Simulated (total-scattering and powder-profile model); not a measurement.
# Peak widths in the powder pattern of Ca₂BN₂Cl: size and strain

Ca₂BN₂Cl (space group Pnma, No. 62), with a = 11.658 Å, b = 3.891 Å and c = 8.965 Å. The lines were simulated for Cu Kα₁ and Kα₂ radiation with everything equal but the crystallites: large ones, ones of 30 nm and 12 nm, and ones with a microstrain of 0.2 %. The left panel shows the shape that the simulation gives one line, without its neighbours; the right one shows the widths of all lines. All widths are those of the Kα₁ line alone; the Kα₂ line beside it widens the peak that is measured.

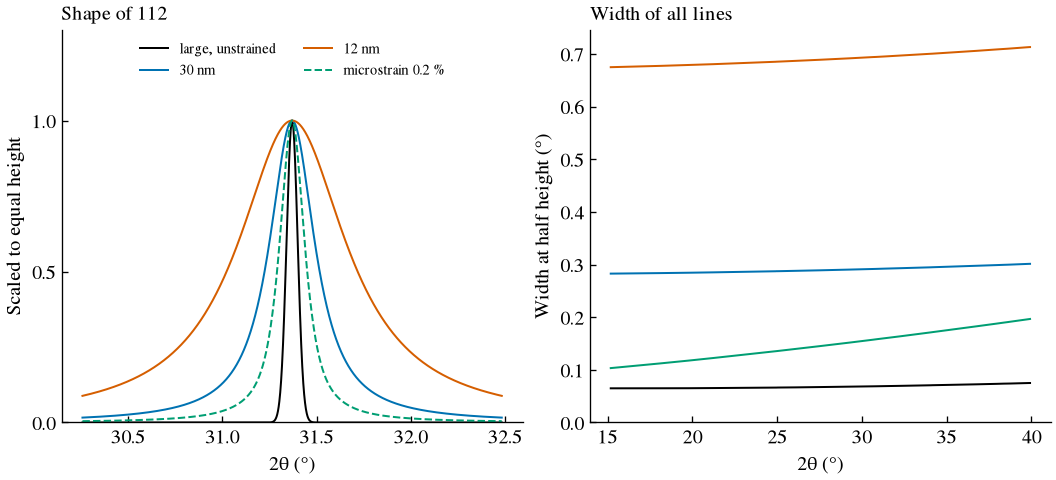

(112) at 31.4° is 0.069° wide for large, unstrained crystallites, which is the instrument's share, and 0.695° for crystallites of 12 nm. Scherrer's formula D = 0.9λ/(β cos θ), with the difference of 0.626° as β, gives 13.2 nm against the 12 nm put in; the two widths don't simply add, since the instrument's part is Gaussian and that of the size Lorentzian. Microstrain, a spread of the lattice constants, broadens lines by 4ε tan θ and so acts most at high angles (0.103° to 0.197° wide over this range at 0.2 %), while the size broadens them by 1/cos θ, nearly evenly at low angles. That difference tells the two apart.
